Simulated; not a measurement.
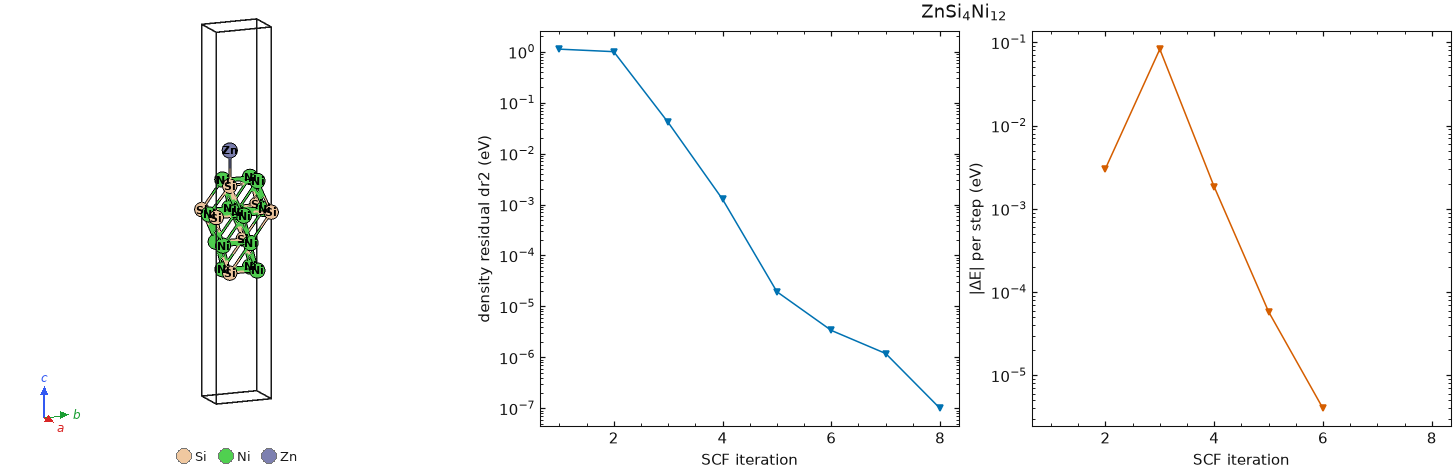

Beside the plot: the structure.

The plot shows the SCF iterations of a calculation: density residual dr2, step-to-step change of the Harris–Foulkes energy. Energy differences below 3 × 10⁻⁶ eV aren't drawn. The starting density is a sum of atomic densities corrected by a trained network.

ZnSi$_{4}$Ni$_{12}$ (slab, 17 atoms in the cell), run with an electronic-structure code.

```
crystal:
  lattice:
    - [4.894940614, 0.0, 0.0]
    - [-2.447470307, 4.2391429218, 0.0]
    - [0.0, 0.0, 24.9950534128]
  atoms:
    - { symbol: Si, position: [0.6666666667, 0.3333333333, 0.3400672869] }
    - { symbol: Ni, position: [0.1666666667, 0.8333333333, 0.3400672869] }
    - { symbol: Ni, position: [0.1666666667, 0.3333333333, 0.3400672869] }
    - { symbol: Ni, position: [0.6666666667, 0.8333333333, 0.3400672869] }
    - { symbol: Si, position: [0.3333333333, 0.6666666667, 0.4200171515] }
    - { symbol: Ni, position: [0.8333333333, 0.1666666667, 0.4200171515] }
    - { symbol: Ni, position: [0.8333333333, 0.6666666667, 0.4200171515] }
    - { symbol: Ni, position: [0.3333333333, 0.1666666667, 0.4200171515] }
    - { symbol: Si, position: [0.0, 0.0, 0.5016630849] }
    - { symbol: Ni, position: [0.4986307651, 0.5013692349, 0.4994821298] }
    - { symbol: Ni, position: [0.4986307651, -0.0027384699, 0.4994821298] }
    - { symbol: Ni, position: [0.0027384699, 0.5013692349, 0.4994821298] }
    - { symbol: Si, position: [0.6666666667, 0.3333333333, 0.5740056639] }
    - { symbol: Ni, position: [0.1653663492, 0.8346336508, 0.5811535074] }
    - { symbol: Ni, position: [0.1653663492, 0.3307326983, 0.5811535074] }
    - { symbol: Ni, position: [0.6692673017, 0.8346336508, 0.5811535074] }
    - { symbol: Zn, position: [0.6666666667, 0.3333333333, 0.6701283645] }
basis:
  ecutwfc: 420
  xc_grid: 1
kpoints:
  mp_grid: { grid: [6, 6, 1] }
hamiltonian:
  xc: pbesol
scf:
  occupations: { method: gaussian, width: 0.1 }
  algorithm: direct_min
output:
  forces: true
  eigenvalues: true
efield:
  axis: 3
  dipole_correction: true
  ramp_width: 0.04
```

Launched with:
```bash
dft run input.yaml --threads 4 --pin off --max-ram 10240MiB --backend cpu --events-out ev --progress --plain --runs-dir out
```

> Was self-consistency reached?

It was still iterating, at step 8, when the time limit ended it. The residual is still falling at the last step (down to 10⁻⁷).

> Read the residual at the first and at the last step drawn.

It starts near 1 and ends near 10⁻⁷ eV.

Cost: the run behind this (17 atoms in its input) was stopped at its time limit after 55 s of wall time on 4 threads of Intel Xeon 6975P-C (Granite Rapids), with a peak memory of 2.5 GiB. The host was shared with other jobs. The program was a development build.
